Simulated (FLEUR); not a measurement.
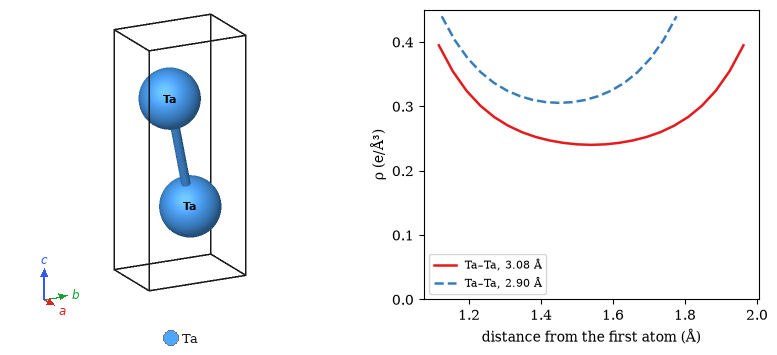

The picture shows: Ta. Total electron density along straight lines between neighbouring atoms. The curves leave out the atomic cores. The structure is drawn too.

Space group P6₃/mmc; a structure from a database of computed crystals, not necessarily the ambient phase.

Level of theory: FLEUR MaX-R8.1 (later development tree), Kohn-Sham DFT of a periodic cell, PBE, all-electron.

The calculation treats all electrons.

Input

```
<?xml version="1.0" encoding="UTF-8" standalone="no"?>
<fleurInput fleurInputVersion="0.39">
   <comment>
      Ta                                                                                                  
   </comment>
   <calculationSetup>
      <cutoffs Kmax="4.1" Gmax="12.7" GmaxXC="12.7" numbands="0"/>
      <scfLoop itmax="60" minDistance="0.00001" maxIterBroyd="15" imix="Anderson" alpha="0.05" precondParam="0.0" spinf="2.0" sdNocoIR="T"/>
      <coreElectrons ctail="T" frcor="F" kcrel="0" coretail_lmax="0"/>
      <xcFunctional name="pbe" relativisticCorrections="F"/>
      <magnetism jspins="1"/>
      <soc l_soc="F" theta="0.0" phi="0.0" spav="F"/>
      <expertModes spex="0" secvar="F"/>
      <geometryOptimization l_f="F" forcealpha="1.0" forcemix="BFGS" epsdisp="0.00001" epsforce="0.00001"/>
      <ldaU l_linMix="F" mixParam="0.05" spinf="1.0"/>
   </calculationSetup>
   <cell>
      <bzIntegration valenceElectrons="54.0" mode="hist" fermiSmearingEnergy="0.00183747">
         <kPointListSelection listName="default-1"/>
         <!-- k-points included here -->
         <xi:include xmlns:xi="http://www.w3.org/2001/XInclude" href="kpts.xml"> </xi:include>
      </bzIntegration>
      <!-- symmetry operations included here -->
      <xi:include xmlns:xi="http://www.w3.org/2001/XInclude" href="sym.xml"> </xi:include>
      <bulkLattice scale="1.0">
         <bravaisMatrix>
            <row-1>    5.4809088766524683     0.0000000000000000     0.0000000000000000</row-1>
            <row-2>   -2.7404544383262341     4.7466063230114566     0.0000000000000000</row-2>
            <row-3>    0.0000000000000000     0.0000000000000000     9.7628429446417382</row-3>
         </bravaisMatrix>
      </bulkLattice>
   </cell>
   <atomSpecies>
      <species name="Tantalum (Ta)" element="Ta" atomicNumber="73">
         <mtSphere radius="2.51" gridPoints="839" logIncrement="0.016"/>
         <atomicCutoffs lmax="10" lnonsphr="10"/>
         <electronConfig flipSpins="F">
            <coreConfig>(1s1/2) (2s1/2) (2p1/2) (2p3/2) (3s1/2) (3p1/2) (3p3/2) (4s1/2) (3d3/2) (3d5/2) (4p1/2) (4p3/2) (4d3/2) (4d5/2)</coreConfig>
            <valenceConfig>(5s1/2) (5p1/2) (5p3/2) (6s1/2) (4f5/2) (4f7/2) (5d3/2) (5d5/2)</valenceConfig>
            <stateOccupation state="(5d3/2)" spinUp="0.600000" spinDown="0.600000"/>
            <stateOccupation state="(5d5/2)" spinUp="0.900000" spinDown="0.900000"/>
         </electronConfig>
         <energyParameters s="6" p="6" d="5" f="4"/>
         <lo type="SCLO" l="0" n="5" eDeriv="0"/>
         <lo type="SCLO" l="1" n="5" eDeriv="0"/>
         <lo type="SCLO" l="2" n="5" eDeriv="2"/>
         <lo type="SCLO" l="3" n="4" eDeriv="2"/>
      </species>
   </atomSpecies>
   <atomGroups>
      <atomGroup species="Tantalum (Ta)">
         <relPos label="                   1">1.000/3.000 -1.000/3.000 1.000/4.000</relPos>
         <relPos label="                   2">-1.000/3.000 1.000/3.000 -1.000/4.000</relPos>
         <force calculate="T" relaxXYZ="TTT"/>
      </atomGroup>
   </atomGroups>
   <output dos="F" band="F" slice="F">
      <checks vchk="F" cdinf="F"/>
      <bandDOS minEnergy="-.5*Htr" maxEnergy="0.5*Htr" sigma="0.015" storeEVData="T"/>
      <vacuumDOS vacdos="F" integ="F" star="F" nstars="0" locx1="0.0" locy1="0.0" locx2="0.0" locy2="0.0" nstm="0" tworkf="0.0"/>
      <unfoldingBand unfoldBand="F" supercellX="1" supercellY="1" supercellZ="1"/>
      <plotting iplot="0" polar="F">
         <plot TwoD="T" vec1="  1.0  0.0  0.0" vec2="  0.0  1.0  0.0" vec3="  0.0  0.0  1.0" zero="  0.0  0.0  0.0" file="plot"/>
      </plotting>
      <chargeDensitySlicing numkpt="0" minEigenval="0.0" maxEigenval="0.0" nnne="0" pallst="F"/>
      <specialOutput eonly="F"/>
      <moessbauerParams electricFieldGradient="T" isomerShift="T" coreHyperfine="T" valenceHyperfine="T"/>
      <magneticCircularDichroism mcd="F" energyLo="-10.0" energyUp="0.0"/>
   </output>
  <!-- We include the file relax.xml here to enable relaxations (see documentation) -->
  <xi:include xmlns:xi="http://www.w3.org/2001/XInclude" href="relax.xml"> <xi:fallback/> </xi:include>
</fleurInput>
```

Run with:

```sh
inpgen -f crystal.txt -profile fastHighL; fleur_MPI; fleur_MPI (bands)
```

Below, planes, directions and counts refer to the conventional cell (a = 2.90 Å, b = 2.90 Å, c = 5.17 Å, α = 90.00°, β = 90.00°, γ = 120.00°).

### Compare the contacts.

Ta–Ta (3.08 Å): the density is about 0.24 e/Å³ at the midpoint.
Ta–Ta (2.90 Å): ρ is about 0.31 e/Å³ halfway.

The PBE band structure behind this (2 atoms in its input) took 38 s on one thread of Arm Neoverse V2. The host was shared with other jobs, which can slow a run.
